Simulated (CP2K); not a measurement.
```cif
data_structure
_symmetry_space_group_name_H-M 'P 1'
_symmetry_Int_Tables_number 1
_cell_length_a 2.4369
_cell_length_b 7.9528
_cell_length_c 2.4755
_cell_angle_alpha 90.000
_cell_angle_beta 90.000
_cell_angle_gamma 90.000
_cell_volume 47.98
loop_
_atom_site_label
_atom_site_type_symbol
_atom_site_fract_x
_atom_site_fract_y
_atom_site_fract_z
_atom_site_occupancy
Cu1 Cu 0.50000 0.63387 0.25000 1
Cu2 Cu 0.00000 0.13387 0.25000 1
Cu3 Cu 0.50000 0.36613 0.75000 1
Cu4 Cu 0.00000 0.86613 0.75000 1
```

Space group Cmcm; a structure from a database of computed crystals, not necessarily the ambient phase; computed pressure about 8 GPa in this cell.

Computed with Kohn-Sham DFT of a periodic cell, PBE, GTH-PBE with UZH-TZVP basis (CP2K 2026.2).

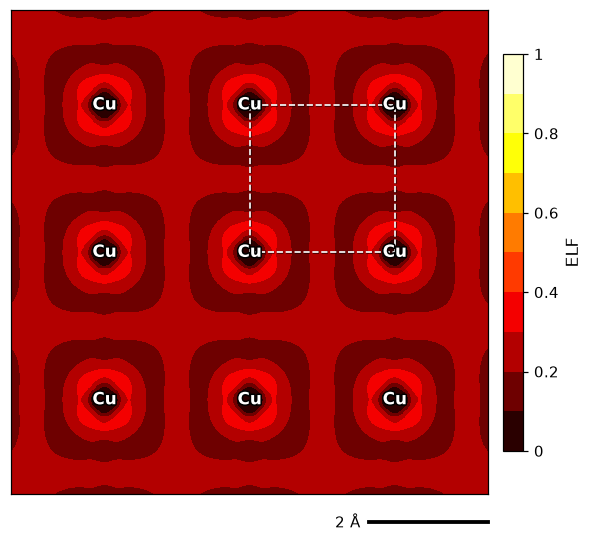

Cu. Electron localisation function on the (010) plane of the conventional cell.

**Describe what can be read from this map.**

The plane passes through Cu nuclei.
Cu–Cu (2.44 Å): the ELF is about 0.25 at the midpoint (no localised pair shows between them).

Run time: the PBE single point behind this (2 atoms in its input) took 6.4 min (wall time) on one thread of Arm Neoverse V2. The command was `OMP_NUM_THREADS=1 cp2k.psmp -i cu_scf.inp -o cu_scf.out`. The host was shared with other jobs.
